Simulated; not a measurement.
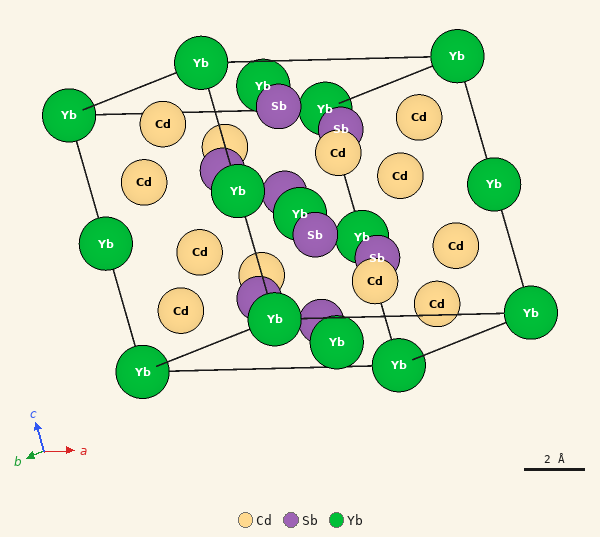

Figure 1. The structure as given in the input (spheres-only view of the cell of the calculation, seen at an oblique angle). An atom can appear more than once, as a periodic image.

**Run report: YbCd2Sb2, single-point calculation (part 1 of 2)**

System: YbCd2Sb2 (P-3m1, 20 atoms in the cell).
Method: DFT PBEsol, scalar-relativistic, plane waves, PAW, no spin polarisation.

The structure derives from a Materials Project entry. It belongs to a series of runs on one base structure; here: the perfect crystal in a cell of 20 atoms.

**Input file**
```yaml
crystal:
  lattice:
    - [-4.6411778685, 0.0, -7.3193179547]
    - [-4.6411778685, 0.0, 7.3193179547]
    - [4.6411778685, 8.0387558753, 0.0]
  atoms:
    - { symbol: Cd, position: [0.4832212621, 0.8501120712, 0.3333333333] }
    - { symbol: Cd, position: [0.9832212621, 0.3501120712, 0.3333333333] }
    - { symbol: Cd, position: [0.4832212621, 0.8501120712, 0.8333333333] }
    - { symbol: Cd, position: [0.9832212621, 0.3501120712, 0.8333333333] }
    - { symbol: Cd, position: [0.0167787379, 0.6498879288, 0.1666666667] }
    - { symbol: Cd, position: [0.5167787379, 0.1498879288, 0.1666666667] }
    - { symbol: Cd, position: [0.0167787379, 0.6498879288, 0.6666666667] }
    - { symbol: Cd, position: [0.5167787379, 0.1498879288, 0.6666666667] }
    - { symbol: Sb, position: [0.2813087907, 0.0520245426, 0.3333333333] }
    - { symbol: Sb, position: [0.7813087907, 0.5520245426, 0.3333333333] }
    - { symbol: Sb, position: [0.2813087907, 0.0520245426, 0.8333333333] }
    - { symbol: Sb, position: [0.7813087907, 0.5520245426, 0.8333333333] }
    - { symbol: Sb, position: [0.2186912093, 0.4479754574, 0.1666666667] }
    - { symbol: Sb, position: [0.7186912093, 0.9479754574, 0.1666666667] }
    - { symbol: Sb, position: [0.2186912093, 0.4479754574, 0.6666666667] }
    - { symbol: Sb, position: [0.7186912093, 0.9479754574, 0.6666666667] }
    - { symbol: Yb, position: [0.5, 0.5, 0.0] }
    - { symbol: Yb, position: [0.0, 0.0, 0.0] }
    - { symbol: Yb, position: [0.5, 0.5, 0.5] }
    - { symbol: Yb, position: [0.0, 0.0, 0.5] }
basis:
  ecutwfc: 420
  xc_grid: 2
kpoints:
  mp_grid: { grid: [3, 3, 3], shift: [0.0, 0.0, 0.0] }
hamiltonian:
  xc: pbesol
scf:
  occupations: { method: gaussian, width: 0.05 }
output:
  forces: true
  stress: true
  eigenvalues: true
```

Hardware: 8 threads of Arm Neoverse V2, 24 GiB of memory available, shared host.

Launched with:
```bash
dft run input.yaml --threads 8 --pin off --max-ram 14336MiB --backend cpu --events-out ev --progress --plain --runs-dir out
```

**The program's output**
```
Engine: dft, aarch64-unknown-linux-gnu
Pseudopotentials: kind: paw
Pseudopotential: Cd, paw, valence charge 20, recommended cutoff 420 eV (normal), Cd.paw
Pseudopotential: Sb, paw, valence charge 15, recommended cutoff 420 eV (normal), Sb.paw
Pseudopotential: Yb, paw, valence charge 24, recommended cutoff 420 eV (normal), Yb.paw
Functional definition: PBEsol
  exchange = pbesol_x
  correlation = pbesol_c
Crystal: 20 atoms, lattice volume = 546.157 Å³
Basis set: ecut = 420 eV, 10673 PW (Γ), exchange–correlation on 120×120×128 points (8 copies of the dense FFT grid, shifted against one another)
Bands: 226, of which v1, the nominal top of the filled ones, is band 188 counted from 1 (187 counted from 0)
Symmetry: 16 space group operations
Space group: P-3m1 (ITA 164), of the structure as read, at distance tolerance 8.2e-5 Å
k-points: 10 of 27
Non-local potential: Cd, projectors of the file, l = 0: 3, l = 1: 2, l = 2: 2, l = 3: 1
Non-local potential: Sb, projectors of the file, l = 0: 2, l = 1: 2, l = 2: 2, l = 3: 2
Non-local potential: Yb, projectors of the file, l = 0: 3, l = 1: 2, l = 2: 2, l = 3: 3
PAW form: soft (Blöchl's): semilocal exchange-correlation on the pseudo side does not see the compensation charge
PAW frozen core: Cd, regenerated for the run's functional, and the local potential with it (the file was generated under x = pbe(κ = 0.804, μ = 0.2195149727645171), c = pbe(β = 0.06672455060314922))
PAW frozen core: Sb, regenerated for the run's functional, and the local potential with it (the file was generated under x = pbe(κ = 0.804, μ = 0.2195149727645171), c = pbe(β = 0.06672455060314922))
PAW frozen core: Yb, regenerated for the run's functional, and the local potential with it (the file was generated under x = pbe(κ = 0.804, μ = 0.2195149727645171), c = pbe(β = 0.06672455060314922))
PAW one-centre angular grid: Cd, 590 points (default); XC on 64 Gauss nodes
PAW one-centre angular grid: Sb, 590 points (default); XC on 64 Gauss nodes
PAW one-centre angular grid: Yb, 590 points (default); XC on 64 Gauss nodes
Initial density: superposition of atomic densities (neutral atoms: chi_scale 0, normalization atom), corrected by the library's trained network
Initial wavefunctions: pseudopotential atomic-orbital guess
Functional: x = pbesol(κ = 0.804, μ = 0.12345679012345678), c = pbesol(β = 0.046)
SCF iter   1: F=—  HF=-171451.583690 eV  |F-HF|=—  |Δ(HF+E_count)|=         —  Δρ=4.62e-3  dr2=1.18e-1  ethr=1.77e-3  ⟨swp⟩=5.7  Hψ=9440  notcnv=0  defer=123
preconditioner: auto → LDOS  [metal: Δε(μ)=0.003 eV  Ē_g=10.355 eV  σ=0.050 eV  W_gap=0.03  n_scr=160 (ndim 8)  ℏωp=23.8 eV  f_vac=0.051  D(μ)=9.32/eV (n_scr^D=46)  β→1.0]
SCF iter   2: F=—  HF=-171451.578368 eV  |F-HF|=—  |Δ(HF+E_count)|=   5.32e-3  Δρ=5.88e-3  dr2=1.60e-1  ethr=3.13e-5  ⟨swp⟩=2.7  Hψ=5486  notcnv=0  defer=297
SCF iter   3: F=—  HF=-171451.532829 eV  |F-HF|=—  |Δ(HF+E_count)|=   4.55e-2  Δρ=1.91e-3  dr2=1.69e-2  ethr=3.13e-5  ⟨swp⟩=2.1  Hψ=3930  notcnv=0  defer=297
SCF iter   4: F=—  HF=-171451.530731 eV  |F-HF|=—  |Δ(HF+E_count)|=   2.10e-3  Δρ=1.20e-3  dr2=7.07e-3  ethr=4.50e-6  ⟨swp⟩=2.0  Hψ=3852  notcnv=0  defer=297
SCF iter   5: F=—  HF=-171451.529935 eV  |F-HF|=—  |Δ(HF+E_count)|=   7.96e-4  Δρ=6.05e-4  dr2=1.90e-3  ethr=1.88e-6  ⟨swp⟩=2.0  Hψ=2111  notcnv=0  defer=297
SCF iter   6: F=—  HF=-171451.529736 eV  |F-HF|=—  |Δ(HF+E_count)|=   1.99e-4  Δρ=2.25e-4  dr2=2.70e-4  ethr=5.05e-7  ⟨swp⟩=2.0  Hψ=2208  notcnv=0  defer=297
SCF iter   7: F=—  HF=-171451.529664 eV  |F-HF|=—  |Δ(HF+E_count)|=   7.20e-5  Δρ=2.99e-5  dr2=4.53e-6  ethr=7.18e-8  ⟨swp⟩=2.0  Hψ=3712  notcnv=0  defer=297
SCF iter   8: F=—  HF=-171451.529816 eV  |F-HF|=—  |Δ(HF+E_count)|=   1.52e-4  Δρ=1.31e-5  dr2=8.77e-7  ethr=1.21e-9  ⟨swp⟩=2.0  Hψ=3522  notcnv=0  defer=297
SCF iter   9: F=—  HF=-171451.529816 eV  |F-HF|=—  |Δ(HF+E_count)|=   5.57e-8  Δρ=4.40e-6  dr2=1.12e-7  ethr=2.33e-10  ⟨swp⟩=2.0  Hψ=3158  notcnv=0  defer=297
SCF iter  10: F=-171451.529816 eV  HF=-171451.529816 eV  |F-HF|=9.46e-8  |Δ(HF+E_count)|=   1.46e-9  Δρ=3.49e-6  dr2=7.03e-8  ethr=2.66e-11  ⟨swp⟩=12.0  Hψ=12384  notcnv=0
SCF 1 converged in 10 iterations: F = -171451.529816 eV  dr2 = 7.03e-8
  greatest PAW one-centre occupation: 1.000 electrons in one spin orbital (limit 2), on the Cd atom at site 7 (counted from 0), in its partial waves of l = 0
```

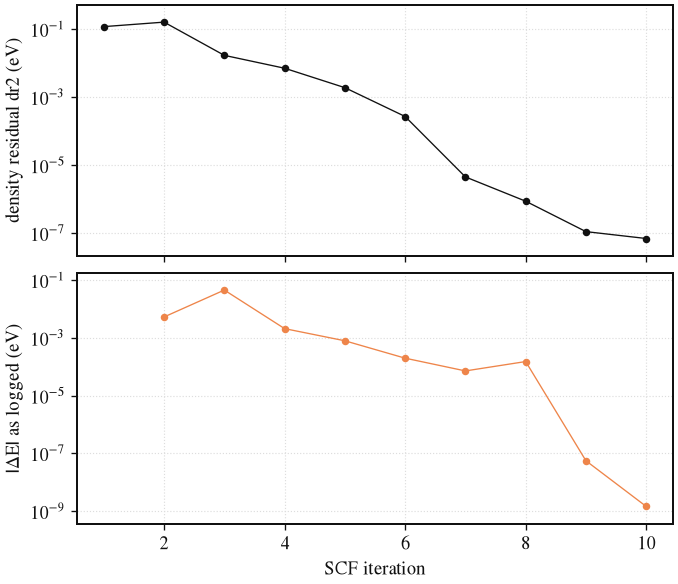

Figure 2. Convergence of the self-consistent field: density residual dr2 and size of the energy change against the SCF iteration. The residual falls almost steadily, with no more than small rises.

```
SCF converged after 10 iterations
Free energy (F): -171451.529816 eV
Harris-Foulkes:  -171451.529816 eV  (|F-HF|=9.46e-8)
Internal energy: -171451.517547 eV  (E = F + TS)
E sigma→0 (E₀):  -171451.523681 eV
Entropy (-TS):   -0.012268 eV (-0.613 meV/atom)
Fermi energy:    11.779168 eV
--- Per-component energies (eV) ---
  E_band       = -4644.930396
  E_kinetic    = 7129.919977
  E_local      = -64485.641960  (includes V_loc(G=0)·N_el)
  E_nonlocal   = 5438.595105
  E_hartree    = 29233.839540
  E_xc         = -3157.676375
  E_vxc        = -3360.863847  (∫ρ·V_xc dr)
  E_paw        = -97068.150264  (= ΣΔE_a)
  E_vpaw       = -7834.566899  (= ΣTr[D̂ρ^β])
  E_aug_tail   = 0.000091  (compensation charges beyond the density's cutoff)
  E_ewald      = -48552.310970
  E_core_change = 9.907310  (= ΣΔE_core)
  E_smearing   = -0.012268  (= −TS)
  E_closure    = 0.000000  (closes the sum)
  Σ components = -171451.529816   (vs F -171451.529816, Δ=0.00e0)
--- Forces (eV/Å), atoms counted from 1 ---
  atom   1  Cd     0.00000000     0.00862284     0.00166421
  atom   2  Cd     0.00000000     0.00862284     0.00166421
  atom   3  Cd     0.00000000     0.00862284     0.00166421
  atom   4  Cd     0.00000000     0.00862284     0.00166421
  atom   5  Cd    -0.00000000    -0.00862284    -0.00166421
  atom   6  Cd    -0.00000000    -0.00862284    -0.00166421
  atom   7  Cd    -0.00000000    -0.00862284    -0.00166421
  atom   8  Cd     0.00000000    -0.00862284    -0.00166421
  atom   9  Sb    -0.00000000     0.01929575    -0.01471910
  atom  10  Sb     0.00000000     0.01929575    -0.01471910
  atom  11  Sb     0.00000000     0.01929575    -0.01471910
  atom  12  Sb     0.00000000     0.01929575    -0.01471910
  atom  13  Sb    -0.00000000    -0.01929575     0.01471910
  atom  14  Sb     0.00000000    -0.01929575     0.01471910
  atom  15  Sb     0.00000000    -0.01929575     0.01471910
  atom  16  Sb     0.00000000    -0.01929575     0.01471910
  atom  17  Yb    -0.00000000     0.00000000    -0.00000000
  atom  18  Yb    -0.00000000     0.00000000    -0.00000000
  atom  19  Yb    -0.00000000    -0.00000000     0.00000000
  atom  20  Yb    -0.00000000     0.00000000     0.00000000
  max |Σ_I F_I| component: 1.91e-17 eV/Å
--- Stress (GPa, compression-positive) ---
       -0.028095      -0.000000      -0.000000
       -0.000000       0.157609       0.054176
       -0.000000       0.054176      -0.214978
  P = ⅓ Tr σ = -0.0285 GPa (-0.285 kbar)
--- Band table (eV; the first three rows and the last of 10) ---
  k-point 0: bands = ["-91.3379", "-91.3377", "-91.3377", "-91.3377", "-91.3375", "-91.3375", "-91.3375", "-91.3374", "-52.4306", "-52.4306", "-52.4305", "-52.4304", "-52.4302", "-52.4300", "-52.4297", "-52.4297", "-52.4282", "-52.4282", "-52.4281", "-52.4268", "-52.4266", "-52.4264", "-52.4264", "-52.4263", "-52.4205", "-52.4188", "-52.4186", "-52.4186", "-52.4176", "-52.4176", "-52.4174", "-52.4167", "-39.7733", "-39.7729", "-39.7729", "-39.7729", "-17.0273", "-17.0273", "-17.0269", "-17.0266",
      "-17.0266", "-17.0265", "-17.0265", "-17.0264", "-17.0250", "-17.0248", "-17.0248", "-17.0244", "-17.0244", "-17.0234", "-17.0234", "-17.0230", "-17.0119", "-17.0112", "-17.0107", "-17.0106", "-17.0106", "-17.0104", "-17.0103", "-17.0103", "-17.0008", "-17.0006", "-17.0000", "-16.9996", "-16.9996", "-16.9996", "-16.9996", "-16.9996", "-16.9995", "-16.9994", "-16.9994", "-16.9983", "-16.9982", "-16.9975", "-16.9975", "-16.9970", "-12.2235", "-12.2186", "-12.2186", "-12.2145",
      "-12.2035", "-12.2030", "-12.2030", "-12.1888", "-12.1888", "-12.1834", "-12.1829", "-12.1751", "0.7704", "1.3823", "1.4104", "1.4176", "1.4176", "1.4290", "1.4290", "1.4311", "2.3840", "2.3844", "2.3938", "2.3944", "2.4418", "2.4418", "2.4440", "2.5189", "2.5243", "2.5243", "2.5641", "2.5641", "2.5654", "2.5781", "2.5781", "2.5972", "2.5991", "2.5991", "2.6024", "2.6449", "2.6449", "2.6514", "2.6591", "2.6596",
      "2.7049", "2.7049", "2.7229", "2.7523", "2.8775", "2.8793", "2.8793", "2.8939", "2.8947", "3.2307", "3.3487", "3.3691", "3.3691", "3.4250", "3.4250", "3.4515", "6.2276", "6.3162", "6.3162", "6.3271", "6.4611", "6.4611", "7.3231", "8.3584", "9.0564", "9.1614", "9.1614", "9.1713", "9.1713", "9.2186", "9.8863", "9.8883", "10.0857", "10.1450", "10.1450", "10.3954", "10.3954", "10.8025", "11.1250", "11.1256",
      "11.4772", "11.4783", "11.4783", "11.4923", "11.4923", "11.4925", "11.4996", "11.4996", "11.5067", "11.5141", "11.5209", "11.5247", "11.5247", "11.5272", "11.5289", "11.5324", "11.5384", "11.5521", "11.5521", "11.5521", "11.5736", "11.5849", "11.6005", "11.6005", "11.6172", "11.6172", "11.8060", "12.0114", "12.0120", "12.2368", "12.2578", "12.4098", "12.4098", "12.4478", "12.4478", "12.8637", "12.8637", "13.4108", "13.4108", "13.4578",
      "13.5854", "13.5882", "13.7030", "13.9409", "14.7754", "14.7754", "14.8214", "14.8227", "15.1776", "15.1793", "15.3696", "15.4391", "15.4512", "15.4512", "15.4598", "15.7885", "15.7885", "15.9094", "16.2547", "16.4542", "16.8719", "17.4059", "17.4458", "17.4458", "17.5885", "17.9827"]
```

Run time: the PBEsol single point behind this (20 atoms in its input) needed 13 s on 8 threads of Arm Neoverse V2. The machine was shared, and the program was a development build.
